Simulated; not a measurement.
Geometry relaxation, with input and output: CH9AlAsN

CH9AlAsN, computed with RKS PBE0-D4/def2-TZVP.

The geometry is a transition state displaced along its imaginary mode. The reaction was set up to form Al1–As6 and H2–H5 and to break Al1–H2 and H5–As6 (atoms counted from 1 in the order of the input); sticks are drawn by distance alone. Figures and captions count atoms from 1; the log counts them from 0 in places.

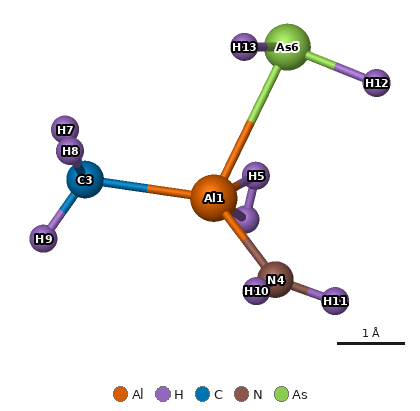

The structure as given in the input (ball-and-stick view, seen at a tilt; atoms are numbered from 1 in the order of the input). Sticks mark near contacts.

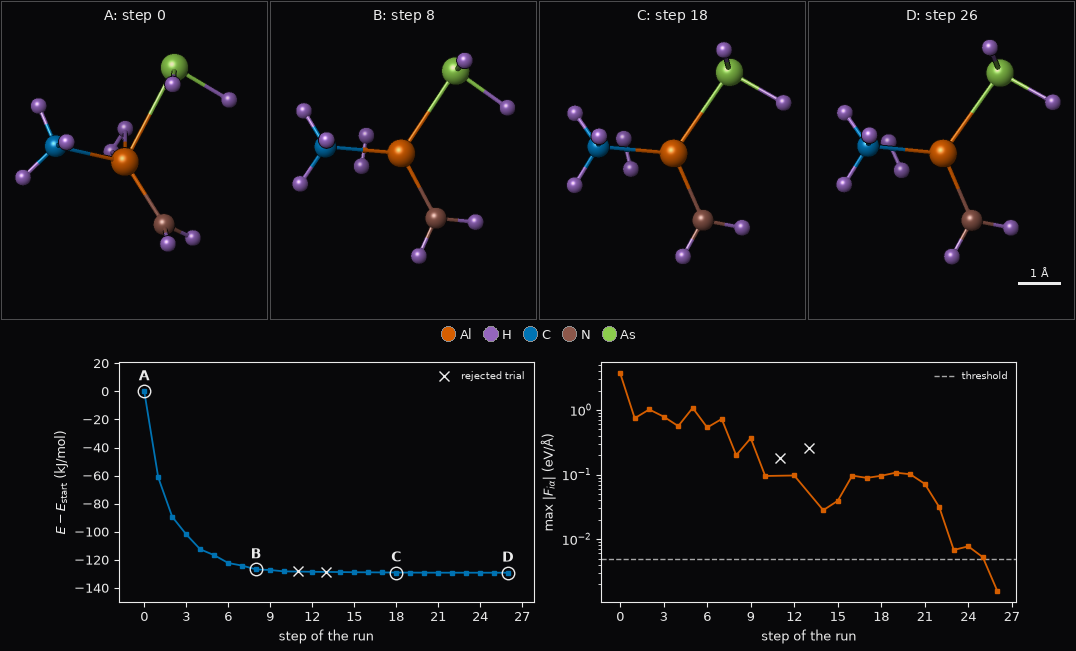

Frames of the relaxation (ball-and-stick view, seen at a tilt) above the curves, on which the letters mark them (the first geometry is step 0 here and step 1 in the log).

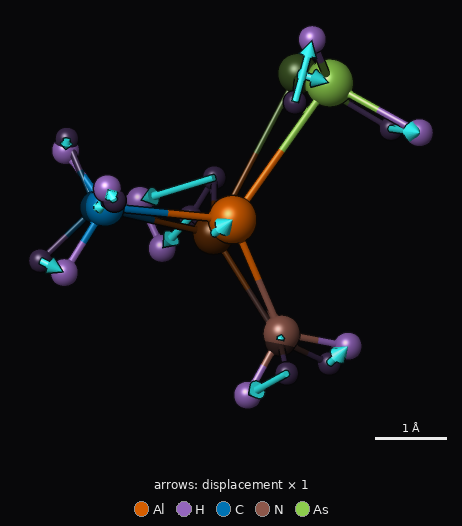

Start (faint) and end (solid) with the displacements as teal arrows, at true length (ball-and-stick view, seen at a tilt). The two geometries are laid on each other by the best rigid fit. Over 26 geometry steps the energy falls by 129.1 kJ/mol. Largest force component: 3.7 eV/Å at the start, 0.0016 eV/Å at the end. The line search rejected the trial steps at points 11, 13 (counted from 0) and went back. The largest move after the best rigid fit is that of H5, 1.31 Å. By element the largest moves are H 1.31 Å, As 0.49 Å, Al 0.47 Å, C 0.17 Å, N 0.10 Å. Among the contacts that change: Al1–H5 1.754 → 2.939 Å, Al1–H2 1.862 → 2.785 Å, Al1–As6 2.591 → 2.439 Å, H2–H5 0.693 → 0.749 Å. Bonds break: Al1–H5 (1.75 → 2.94 Å). Among the angles that change: Al1–As6–H13 66.6° → 90.5°, C3–Al1–As6 107.5° → 122.5°, Al1–N4–H10 117.1° → 124.9°. (Atoms are counted from 1 in the order of the input.)

The input that produced these results follows, with the program's output.

**Input**
```yaml
crystal:
  periodic: [false, false, false]
  atoms:
    - {symbol: Al, position_ang: [-0.178751, 0.144538, 0.153315]}
    - {symbol: H, position_ang: [-1.719705, 0.510394, -0.825920]}
    - {symbol: C, position_ang: [1.168779, 1.444941, -0.375592]}
    - {symbol: N, position_ang: [-0.784689, -0.152656, 1.796296]}
    - {symbol: H, position_ang: [-1.388336, -0.030741, -1.105278]}
    - {symbol: As, position_ang: [-0.128245, -1.780411, -1.580604]}
    - {symbol: H, position_ang: [1.264742, 1.480641, -1.464887]}
    - {symbol: H, position_ang: [2.126069, 1.071863, 0.009159]}
    - {symbol: H, position_ang: [1.038927, 2.460372, -0.002952]}
    - {symbol: H, position_ang: [-0.087982, -0.143493, 2.567496]}
    - {symbol: H, position_ang: [-1.567581, -0.616167, 2.095274]}
    - {symbol: H, position_ang: [-0.867234, -2.670840, -0.559122]}
    - {symbol: H, position_ang: [1.124008, -1.718542, -0.707184]}
basis:
  gaussian: {orbitals: def2-TZVP}
hamiltonian: {xc: pbe0, dispersion: d4}
relax: {f_tol: 0.005, max_steps: 200}
```

Launch command:
```bash
dft run in.yaml --threads 8 --pin off --events-out ev --progress --plain --max-ram 19148MiB
```

**What the program printed**
```
Functional definition: PBE0
  name "PBE0"
  cite "Adamo & Barone, J. Chem. Phys. 110, 6158 (1999) doi:10.1063/1.478522"
  cite "Perdew, Burke & Ernzerhof, Phys. Rev. Lett. 77, 3865 (1996) doi:10.1103/PhysRevLett.77.3865"
  parent pbe
  parameter a = 0.25
  parameter kappa = 0.804
  parameter beta = 0.06672455060314922
  exchange = (1 - a)*pbe_x(kappa = kappa, mu = beta*pi^2/3) + a*exact_x
  correlation = pbe_c(beta = beta)
1433 factors; their error is unknown
mean field evaluation 1: about -70086.5187 eV, gradient 7.9e1 eV
mean field evaluation 2: about -70072.7543 eV, gradient 1.0e2 eV
mean field evaluation 4: about -70098.8662 eV, gradient 7.3e0 eV
mean field evaluation 8: about -70098.9870 eV, gradient 1.2e-1 eV
mean field evaluation 16: about -70099.2419 eV, gradient 3.8e-4 eV
mean field -70099.24185296 eV, -2576.0996231237 hartree, gradient 6.1e-5 eV, S^2 0.000000; 0 other end points of the search recorded, 0 dependent functions left out
the calculation of the forces begins
reference -70099.24188826 eV, -2576.0996244207 hartree; 34, 34 occupied and 167, 167 virtual orbitals, 1433 factors
relax step   1: F+E_penalty+E_count = -70099.47757157 eV  Δ(F+E_penalty+E_count) = +0.000e0 eV  max|allowed force component| = 3.708e0 eV/Å  Δτ_max = 0.0000 Å  (29 SCF iters, accepted)
these checks for a lower state are left out or cut short: starts, cluster_reference, orbital_swaps, neighbouring_geometries, increment
1433 factors; their error is unknown
mean field -70099.87832985 eV, -2576.1230132179 hartree, gradient 5.2e-6 eV, S^2 0.000000; 0 other end points of the search recorded, 0 dependent functions left out
[... from here on the field's lines of each further geometry are left out, up to the last ...]
relax step   2: F+E_penalty+E_count = -70100.11309157 eV  Δ(F+E_penalty+E_count) = -6.355e-1 eV  max|allowed force component| = 7.449e-1 eV/Å  Δτ_max = 0.1942 Å  (31 SCF iters, accepted)
relax step   3: F+E_penalty+E_count = -70100.40359429 eV  Δ(F+E_penalty+E_count) = -2.905e-1 eV  max|allowed force component| = 1.019e0 eV/Å  Δτ_max = 0.1949 Å  (31 SCF iters, accepted)
relax step   4: F+E_penalty+E_count = -70100.53320550 eV  Δ(F+E_penalty+E_count) = -1.296e-1 eV  max|allowed force component| = 7.890e-1 eV/Å  Δτ_max = 0.2000 Å  (29 SCF iters, accepted)
relax step   5: F+E_penalty+E_count = -70100.64331826 eV  Δ(F+E_penalty+E_count) = -1.101e-1 eV  max|allowed force component| = 5.634e-1 eV/Å  Δτ_max = 0.1926 Å  (30 SCF iters, accepted)
relax step   6: F+E_penalty+E_count = -70100.68689016 eV  Δ(F+E_penalty+E_count) = -4.357e-2 eV  max|allowed force component| = 1.078e0 eV/Å  Δτ_max = 0.1921 Å  (29 SCF iters, accepted)
relax step   7: F+E_penalty+E_count = -70100.74439726 eV  Δ(F+E_penalty+E_count) = -5.751e-2 eV  max|allowed force component| = 5.357e-1 eV/Å  Δτ_max = 0.1949 Å  (30 SCF iters, accepted)
relax step   8: F+E_penalty+E_count = -70100.76396552 eV  Δ(F+E_penalty+E_count) = -1.957e-2 eV  max|allowed force component| = 7.251e-1 eV/Å  Δτ_max = 0.1996 Å  (35 SCF iters, accepted)
relax step   9: F+E_penalty+E_count = -70100.79166110 eV  Δ(F+E_penalty+E_count) = -2.770e-2 eV  max|allowed force component| = 1.993e-1 eV/Å  Δτ_max = 0.2000 Å  (30 SCF iters, accepted)
relax step  10: F+E_penalty+E_count = -70100.79626168 eV  Δ(F+E_penalty+E_count) = -4.601e-3 eV  max|allowed force component| = 3.657e-1 eV/Å  Δτ_max = 0.2000 Å  (29 SCF iters, accepted)
relax step  11: F+E_penalty+E_count = -70100.80629864 eV  Δ(F+E_penalty+E_count) = -1.004e-2 eV  max|allowed force component| = 9.513e-2 eV/Å  Δτ_max = 0.0874 Å  (30 SCF iters, accepted)
relax step  12: F+E_penalty+E_count = -70100.80425375 eV  Δ(F+E_penalty+E_count) = +2.045e-3 eV  max|allowed force component| = 1.774e-1 eV/Å  Δτ_max = 0.1401 Å  (30 SCF iters, rejected (line search))
relax step  13: F+E_penalty+E_count = -70100.80937189 eV  Δ(F+E_penalty+E_count) = -3.073e-3 eV  max|allowed force component| = 9.681e-2 eV/Å  Δτ_max = 0.0684 Å  (30 SCF iters, accepted)
relax step  14: F+E_penalty+E_count = -70100.80919872 eV  Δ(F+E_penalty+E_count) = +1.732e-4 eV  max|allowed force component| = 2.579e-1 eV/Å  Δτ_max = 0.0975 Å  (30 SCF iters, rejected (line search))
relax step  15: F+E_penalty+E_count = -70100.81131723 eV  Δ(F+E_penalty+E_count) = -1.945e-3 eV  max|allowed force component| = 2.809e-2 eV/Å  Δτ_max = 0.0487 Å  (30 SCF iters, accepted)
relax step  16: F+E_penalty+E_count = -70100.81247037 eV  Δ(F+E_penalty+E_count) = -1.153e-3 eV  max|allowed force component| = 3.924e-2 eV/Å  Δτ_max = 0.0484 Å  (30 SCF iters, accepted)
relax step  17: F+E_penalty+E_count = -70100.81331180 eV  Δ(F+E_penalty+E_count) = -8.414e-4 eV  max|allowed force component| = 9.635e-2 eV/Å  Δτ_max = 0.0743 Å  (30 SCF iters, accepted)
relax step  18: F+E_penalty+E_count = -70100.81402814 eV  Δ(F+E_penalty+E_count) = -7.163e-4 eV  max|allowed force component| = 8.887e-2 eV/Å  Δτ_max = 0.0334 Å  (31 SCF iters, accepted)
relax step  19: F+E_penalty+E_count = -70100.81476082 eV  Δ(F+E_penalty+E_count) = -7.327e-4 eV  max|allowed force component| = 9.587e-2 eV/Å  Δτ_max = 0.0339 Å  (31 SCF iters, accepted)
relax step  20: F+E_penalty+E_count = -70100.81532543 eV  Δ(F+E_penalty+E_count) = -5.646e-4 eV  max|allowed force component| = 1.071e-1 eV/Å  Δτ_max = 0.0428 Å  (31 SCF iters, accepted)
relax step  21: F+E_penalty+E_count = -70100.81563511 eV  Δ(F+E_penalty+E_count) = -3.097e-4 eV  max|allowed force component| = 1.012e-1 eV/Å  Δτ_max = 0.0357 Å  (31 SCF iters, accepted)
relax step  22: F+E_penalty+E_count = -70100.81589390 eV  Δ(F+E_penalty+E_count) = -2.588e-4 eV  max|allowed force component| = 7.190e-2 eV/Å  Δτ_max = 0.0233 Å  (31 SCF iters, accepted)
relax step  23: F+E_penalty+E_count = -70100.81596483 eV  Δ(F+E_penalty+E_count) = -7.093e-5 eV  max|allowed force component| = 3.134e-2 eV/Å  Δτ_max = 0.0188 Å  (32 SCF iters, accepted)
relax step  24: F+E_penalty+E_count = -70100.81606334 eV  Δ(F+E_penalty+E_count) = -9.851e-5 eV  max|allowed force component| = 6.799e-3 eV/Å  Δτ_max = 0.0104 Å  (32 SCF iters, accepted)
relax step  25: F+E_penalty+E_count = -70100.81607894 eV  Δ(F+E_penalty+E_count) = -1.560e-5 eV  max|allowed force component| = 7.745e-3 eV/Å  Δτ_max = 0.0065 Å  (32 SCF iters, accepted)
relax step  26: F+E_penalty+E_count = -70100.81608851 eV  Δ(F+E_penalty+E_count) = -9.562e-6 eV  max|allowed force component| = 5.271e-3 eV/Å  Δτ_max = 0.0062 Å  (33 SCF iters, accepted)
the calculation of the forces begins
reference -70100.59610493 eV, -2576.1493909656 hartree; 34, 34 occupied and 167, 167 virtual orbitals, 1433 factors
relax step  27: F+E_penalty+E_count = -70100.81609644 eV  Δ(F+E_penalty+E_count) = -7.937e-6 eV  max|allowed force component| = 1.585e-3 eV/Å  Δτ_max = 0.0088 Å  (32 SCF iters, accepted)
1433 factors; their error is unknown
mean field evaluation 224: about -70100.5961 eV, gradient 3.2e-3 eV
mean field -70100.59606805 eV, -2576.1493896101 hartree, gradient 2.1e-5 eV, S^2 0.000000; 1 other end points of the search recorded, 0 dependent functions left out
the calculation of the forces begins
reference -70100.59610493 eV, -2576.1493909656 hartree; 34, 34 occupied and 167, 167 virtual orbitals, 1433 factors
Total energy: -70100.81613333 eV, -2576.1574768600 hartree
Atom 0 at     0.132997    -0.210480     0.187398 Å, force    -0.000386     0.000011     0.000478 eV/Å
Atom 1 at    -2.156360     1.086338    -0.724022 Å, force     0.000584     0.000361    -0.000223 eV/Å
Atom 2 at     1.251221     1.310909    -0.299203 Å, force     0.001583     0.000233     0.001585 eV/Å
Atom 3 at    -0.763742    -0.199989     1.715466 Å, force     0.000082    -0.000405     0.000117 eV/Å
Atom 4 at    -1.927058     1.114559    -1.436331 Å, force    -0.000337    -0.000406    -0.000063 eV/Å
Atom 5 at    -0.125679    -2.159595    -1.256261 Å, force     0.000554    -0.001383     0.000067 eV/Å
Atom 6 at     1.150437     1.559283    -1.359697 Å, force    -0.000358    -0.000122    -0.000905 eV/Å
Atom 7 at     2.308666     1.087083    -0.125419 Å, force     0.000040     0.000627    -0.000409 eV/Å
Atom 8 at     1.004150     2.204605     0.280565 Å, force    -0.000500    -0.000524    -0.000090 eV/Å
Atom 9 at    -0.765300     0.559924     2.377029 Å, force    -0.000093    -0.000518    -0.000393 eV/Å
Atom 10 at    -1.316754    -0.965280     2.065224 Å, force    -0.000162     0.000650     0.000334 eV/Å
Atom 11 at    -0.181145    -3.094816    -0.054886 Å, force     0.000064     0.000768    -0.000360 eV/Å
Atom 12 at     1.388569    -2.292643    -1.369863 Å, force    -0.001070     0.000708    -0.000139 eV/Å
Dipole moment:    -0.043542     0.220715     0.279024 e Å
```

**Trajectory as extended XYZ (Å, eV, eV/Å), 8 of the 27 frames kept, from step=1 to step=27**
```
13
Properties=species:S:1:pos:R:3:forces:R:3 step=1 energy=-70099.47757
Al   -0.1788    0.1445    0.1533    0.5757  -0.8837  -0.2936
H    -1.7197    0.5104   -0.8259   -2.4136   3.7081   1.6032
C     1.1688    1.4449   -0.3756   -0.0444  -0.0629   0.0472
N    -0.7847   -0.1527    1.7963    2.9898   1.4054   0.1496
H    -1.3883   -0.0307   -1.1053    1.0598  -2.5565  -1.6796
As   -0.1282   -1.7804   -1.5806    0.4051  -0.2175   0.5722
H     1.2647    1.4806   -1.4649   -0.0320   0.0055   0.0338
H     2.1261    1.0719    0.0092    0.0043   0.0509  -0.0181
H     1.0389    2.4604   -0.0030   -0.0460   0.0519   0.0437
H    -0.0880   -0.1435    2.5675   -0.8677   0.1293  -0.8922
H    -1.5676   -0.6162    2.0953   -2.1434  -1.3349   0.6693
H    -0.8672   -2.6708   -0.5591    0.2072   0.1566  -0.1746
H     1.1240   -1.7185   -0.7072    0.3053  -0.4524  -0.0610
13
Properties=species:S:1:pos:R:3:forces:R:3 step=5 energy=-70100.64332
Al   -0.0303   -0.0611    0.0839    0.0716  -0.1212   0.2394
H    -1.8894    1.0101   -0.6637    0.0656  -0.4660  -0.3780
C     1.1817    1.4032   -0.3516    0.0412   0.0128   0.0012
N    -0.7987   -0.1126    1.7011    0.2029  -0.2242   0.4849
H    -1.7817    0.4035   -1.1345   -0.1787   0.5634   0.2690
As    0.0210   -1.9525   -1.4740    0.1095  -0.1059   0.1239
H     1.2375    1.5612   -1.4331   -0.0032   0.0308   0.0246
H     2.1953    1.1472   -0.0192   -0.0406   0.0280  -0.0129
H     0.9126    2.3519    0.1211    0.0022  -0.0148  -0.0112
H    -0.3142    0.3234    2.4945   -0.5379  -0.2973  -0.5186
H    -1.3709   -0.8973    2.0206    0.4148   0.5130  -0.0935
H    -0.7324   -2.8960   -0.5396    0.0341   0.0602  -0.0063
H     1.3695   -2.2811   -0.8054   -0.1815   0.0213  -0.1226
13
Properties=species:S:1:pos:R:3:forces:R:3 step=8 energy=-70100.76397
Al    0.1991   -0.2009    0.2021   -0.1553   0.2040  -0.5477
H    -2.0440    1.1429   -0.8068   -0.0131  -0.0013  -0.0088
C     1.2096    1.3885   -0.3134    0.0872  -0.0726   0.2318
N    -0.5980   -0.2462    1.7636   -0.5365  -0.1565   0.7251
H    -1.9271    0.7216   -1.4148   -0.0089   0.0206  -0.0022
As   -0.0641   -2.0356   -1.3992    0.0834   0.0188   0.2199
H     1.1679    1.6134   -1.3792   -0.0051  -0.0748  -0.0820
H     2.2554    1.2002   -0.0552    0.1640   0.0922  -0.0778
H     0.9118    2.2896    0.2306   -0.0599  -0.0552   0.0313
H    -0.6435    0.5028    2.4398    0.1810   0.0656  -0.1615
H    -1.2003   -0.9862    2.1030    0.2158   0.0039  -0.2132
H    -0.6362   -2.9798   -0.3443    0.0312   0.0394  -0.0242
H     1.3696   -2.4103   -1.0262    0.0160  -0.0842  -0.0908
13
Properties=species:S:1:pos:R:3:forces:R:3 step=12 energy=-70100.80425 accepted=F
Al    0.1517   -0.1758    0.2165   -0.1111  -0.1774   0.1430
H    -2.1694    1.1265   -0.9052   -0.0453   0.0471   0.1218
C     1.2359    1.3591   -0.2804    0.0348   0.0650  -0.1182
N    -0.6578   -0.2593    1.7961   -0.0505   0.1524   0.1087
H    -1.9292    0.9061   -1.5749    0.0446  -0.0397  -0.1047
As   -0.1023   -2.0575   -1.3169   -0.0319   0.0445  -0.0545
H     1.1090    1.5947   -1.3430   -0.0016  -0.0057   0.0477
H     2.2993    1.1489   -0.1338    0.0345  -0.0315   0.0150
H     1.0037    2.2599    0.2899   -0.0414   0.0473   0.0535
H    -0.6515    0.4951    2.4710    0.0172  -0.1260  -0.1250
H    -1.2052   -1.0279    2.1569    0.1093   0.0745  -0.1378
H    -0.4689   -3.0129   -0.1934    0.0076  -0.0316   0.0513
H     1.3848   -2.3571   -1.1826    0.0336  -0.0190  -0.0008
13
Properties=species:S:1:pos:R:3:forces:R:3 step=16 energy=-70100.81247
Al    0.1478   -0.1863    0.1828   -0.0141  -0.0103  -0.0021
H    -2.1177    1.1265   -0.7907    0.0002  -0.0026  -0.0007
C     1.2365    1.3596   -0.2954    0.0006   0.0002   0.0143
N    -0.6959   -0.2271    1.7396    0.0045   0.0197   0.0077
H    -1.9109    0.9071   -1.4763   -0.0032   0.0077   0.0013
As   -0.1043   -2.0946   -1.3182    0.0319  -0.0179   0.0276
H     1.1361    1.6077   -1.3556   -0.0006   0.0046  -0.0069
H     2.2974    1.1586   -0.1149    0.0052  -0.0008  -0.0010
H     0.9684    2.2470    0.2852   -0.0005  -0.0097  -0.0053
H    -0.6835    0.5183    2.4181   -0.0092  -0.0242  -0.0065
H    -1.2262   -1.0089    2.0886    0.0023   0.0149  -0.0014
H    -0.4397   -3.0321   -0.1632    0.0221   0.0215  -0.0177
H     1.3921   -2.3759   -1.1999   -0.0392  -0.0031  -0.0093
13
Properties=species:S:1:pos:R:3:forces:R:3 step=20 energy=-70100.81533
Al    0.1426   -0.2052    0.1840   -0.0088   0.0084   0.0005
H    -2.1396    1.1074   -0.7351    0.0287  -0.0134  -0.1069
C     1.2492    1.3273   -0.2960    0.0079  -0.0065  -0.0005
N    -0.7392   -0.2077    1.7207    0.0072  -0.0012  -0.0129
H    -1.9382    1.0312   -1.4557   -0.0287   0.0145   0.1071
As   -0.1176   -2.1363   -1.2839    0.0231  -0.0148   0.0256
H     1.1471    1.5774   -1.3560    0.0020   0.0017   0.0014
H     2.3092    1.1164   -0.1200   -0.0097  -0.0005  -0.0019
H     0.9899    2.2162    0.2859    0.0010   0.0004  -0.0008
H    -0.7346    0.5488    2.3859   -0.0012   0.0060   0.0094
H    -1.2885   -0.9750    2.0713   -0.0050  -0.0064   0.0019
H    -0.2762   -3.0748   -0.0931   -0.0003   0.0098  -0.0142
H     1.3960   -2.3258   -1.3080   -0.0162   0.0018  -0.0087
13
Properties=species:S:1:pos:R:3:forces:R:3 step=23 energy=-70100.81597
Al    0.1351   -0.2073    0.1853   -0.0055  -0.0043   0.0061
H    -2.1516    1.0851   -0.7248    0.0092   0.0009  -0.0312
C     1.2513    1.3165   -0.2991   -0.0064   0.0004  -0.0009
N    -0.7572   -0.2016    1.7160   -0.0013   0.0055   0.0056
H    -1.9289    1.0949   -1.4407   -0.0094  -0.0001   0.0313
As   -0.1251   -2.1526   -1.2635    0.0167  -0.0115   0.0067
H     1.1501    1.5669   -1.3591    0.0001  -0.0011  -0.0004
H     2.3090    1.0948   -0.1254    0.0050  -0.0008   0.0006
H     1.0021    2.2087    0.2822    0.0002  -0.0028  -0.0003
H    -0.7576    0.5571    2.3792   -0.0006  -0.0054  -0.0028
H    -1.3089   -0.9681    2.0655    0.0024   0.0037  -0.0020
H    -0.2082   -3.0936   -0.0677   -0.0082   0.0125  -0.0012
H     1.3899   -2.3008   -1.3478   -0.0022   0.0031  -0.0118
13
Properties=species:S:1:pos:R:3:forces:R:3 step=27 energy=-70100.81610
Al    0.1330   -0.2105    0.1874   -0.0004   0.0000   0.0005
H    -2.1564    1.0863   -0.7240    0.0006   0.0004  -0.0002
C     1.2512    1.3109   -0.2992    0.0016   0.0002   0.0016
N    -0.7637   -0.2000    1.7155    0.0001  -0.0004   0.0001
H    -1.9271    1.1146   -1.4363   -0.0003  -0.0004  -0.0001
As   -0.1257   -2.1596   -1.2563    0.0006  -0.0014   0.0001
H     1.1504    1.5593   -1.3597   -0.0004  -0.0001  -0.0009
H     2.3087    1.0871   -0.1254    0.0000   0.0006  -0.0004
H     1.0042    2.2046    0.2806   -0.0005  -0.0005  -0.0001
H    -0.7653    0.5599    2.3770   -0.0001  -0.0005  -0.0004
H    -1.3168   -0.9653    2.0652   -0.0002   0.0006   0.0003
H    -0.1811   -3.0948   -0.0549    0.0001   0.0008  -0.0004
H     1.3886   -2.2926   -1.3699   -0.0011   0.0007  -0.0001
```

**Summary**

- outcome: converged
- total energy: −70100.8161 eV
- mean-field energy: −70100.5961 eV
- dispersion energy: −0.2200 eV
- SCF solution under orbital rotations: stable
- largest force (length of the vector) at the end: 0.002 eV/Å
- dipole moment: 1.72 D
- hardware: 8 threads of AMD EPYC, 23 GiB of memory available, shared host
- wall time: 53 s (CPU time 5.8 min)
- peak memory: 0.67 GiB
